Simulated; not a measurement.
# Optical absorption of CaSe by r²SCAN, PBE and LDA

CaSe, cubic, space group Fm3̄m (No. 225); a = 5.912 Å. The same cell was run with r²SCAN, PBE and LDA on 8 × 8 × 8 k-points, from independent transitions between the bands. The plot shows ε₂.

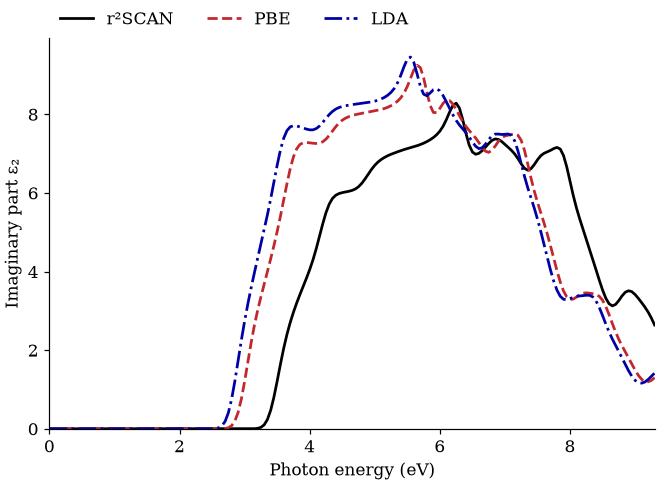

| functional | smallest vertical gap (eV) | ε∞ |
| --- | --- | --- |
| r²SCAN | 3.44 | 5.34 |
| PBE | 2.96 | 6.14 |
| LDA | 2.82 | 6.45 |

r²SCAN opens the widest vertical gap, 3.44 eV, 0.62 eV more than LDA, and has the lowest ε∞. Small bumps can be left over from the k-mesh. The attraction between electron and hole is left out; it would move strength to lower energies. Local fields are left out. With r²SCAN the smallest gap of all, 2.55 eV on the mesh, is indirect; the weak absorption that sets in there needs phonons and is missing here. All of these functionals as a rule give too small a gap.

Unless a measurement is named, the values are calculated.

What the underlying runs cost (SCF and optical response, CaSe, 2 atoms, k-mesh 7×7×7, dense mesh 8×8×8), all on 4 threads of AMD EPYC 9R45 (Zen 5), shared host:

| level | cutoff | wall time |
| --- | --- | --- |
| PBE | 420 eV | 2.4 s |
| LDA | 420 eV | 2.4 s |
| r2SCAN | 500 eV | 3.6 s |
